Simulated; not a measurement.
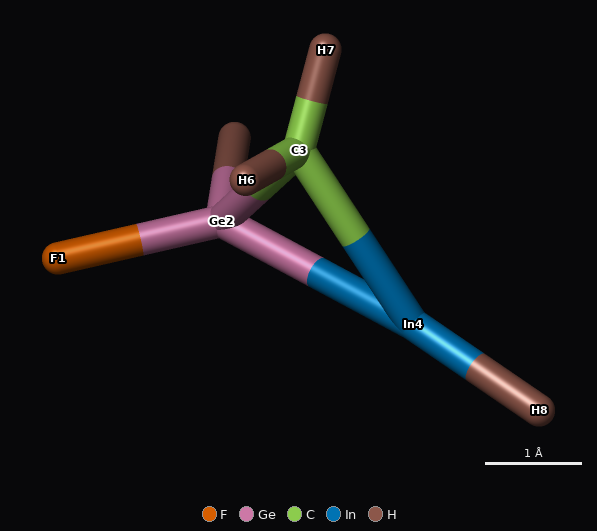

The input geometry (stick view, seen at a tilt; atoms are numbered from 1 in the order of the input). Sticks mark near contacts. Bond lengths as drawn: C–Ge 1.96 Å, C–H 1.09 to 1.10 Å, C–In 2.23 Å, F–Ge 1.75 Å, Ge–H 1.54 Å, Ge–In 2.54 Å and H–In 1.70 Å.

# Run report: CH4FGeIn (charge +1), single-point calculation

CH4FGeIn, charge +1, multiplicity 2, computed with ROKS B97M-V/STO-3G.

The geometry comes from this level: PBE0-D4/def2-TZVP.

The input
```yaml
crystal:
  periodic: [false, false, false]
  atoms:
    - {symbol: F, position_ang: [-1.734948, 1.927955, -0.199849]}
    - {symbol: Ge, position_ang: [-0.657094, 0.659361, -0.752001]}
    - {symbol: C, position_ang: [0.825972, 0.241091, 0.464593]}
    - {symbol: In, position_ang: [-0.282794, -1.671809, 0.182507]}
    - {symbol: H, position_ang: [-0.252223, 1.046786, -2.191174]}
    - {symbol: H, position_ang: [0.581278, 0.511771, 1.499134]}
    - {symbol: H, position_ang: [1.854155, 0.523219, 0.242567]}
    - {symbol: H, position_ang: [-0.242147, -3.295474, 0.698424]}
basis:
  gaussian: {orbitals: STO-3G}
total_charge: 1
magnetization: {spin_polarized: false, initial_magnetization: 1}
hamiltonian: {xc: {name: B97M-V}}
```

Run on 4 threads of Intel Xeon @ 2.50GHz, 15 GiB of memory available, shared host.

Run as:
```bash
dft run in.yaml --threads 4 --pin off --events-out ev --progress --plain --max-ram 10444MiB
```

What the program printed
```
Functional definition: B97M-V
  name "B97M-V"
  cite "Mardirossian & Head-Gordon, J. Chem. Phys. 142, 074111 (2015) doi:10.1063/1.4907719"
  cite "Becke, J. Chem. Phys. 107, 8554 (1997) doi:10.1063/1.475007"
  cite "Vydrov & Van Voorhis, J. Chem. Phys. 133, 244103 (2010) doi:10.1063/1.3521275"
  # Of w^i u^j: cxij and so on, Table III.
  parameter cx00 = 1.000
  parameter cx01 = 1.308
  parameter cx02 = 1.901
  parameter cx10 = 0.416
  parameter cx11 = 3.070
  parameter css00 = 1.000
  parameter css02 = -1.855
  parameter css10 = -5.668
  parameter css32 = -20.497
  parameter css42 = -20.364
  parameter cos00 = 1.000
  parameter cos01 = 1.573
  parameter cos03 = -6.298
  parameter cos10 = 2.535
  parameter cos32 = -6.427
  parameter b = 6.0
  parameter c = 0.01
  gx(w, u) = cx00 + cx01*u + cx02*u^2 + (cx10 + cx11*u)*w
  gss(w, u) = css00 + css02*u^2 + css10*w + (css32*w^3 + css42*w^4)*u^2
  gos(w, u) = cos00 + cos01*u + cos03*u^3 + cos10*w + cos32*w^3*u^2
  exchange = spin_sum(e_x_unif_s*gx(b97_w, b97_u_x))
  correlation = spin_sum(e_c_pw_mod_same_spin*gss(b97_w, b97_u_same))
      + integral(e_c_pw_mod_opposite_spin*gos(b97_w_opposite, b97_u_opposite)) + vv10(b, c)
743 factors; integrals over basis functions are off by at most 9.3e-5 eV
mean field evaluation 1: about -214259.6914 eV, gradient 1.3e2 eV
mean field evaluation 2: about -214259.6448 eV, gradient 1.3e2 eV
mean field evaluation 4: about -214236.9957 eV, gradient 9.1e1 eV
mean field evaluation 8: about -214307.5301 eV, gradient 2.3e0 eV
mean field evaluation 16: about -214148.5340 eV, gradient 1.5e2 eV
mean field evaluation 32: about -214259.3325 eV, gradient 9.7e1 eV
mean field evaluation 64: about -214306.7905 eV, gradient 1.0e1 eV
mean field -214307.60792441 eV, -7875.6593283081 hartree, gradient 2.3e-5 eV, S^2 0.750000; 6 other end points of the search recorded, 0 dependent functions left out
reference -214307.60795917 eV, -7875.6593295856 hartree; 50, 49 occupied and 9, 10 virtual orbitals, 743 factors
Total energy: -214307.60795917 eV, -7875.6593295856 hartree
```

Summary

| quantity | value |
| --- | --- |
| outcome | converged |
| total energy | −214307.6080 eV |
| ⟨S²⟩ | 0.750 |
| SCF solution under orbital rotations | stable |
| wall time | 9 s (CPU time 32 s) |
| peak memory | 0.32 GiB |
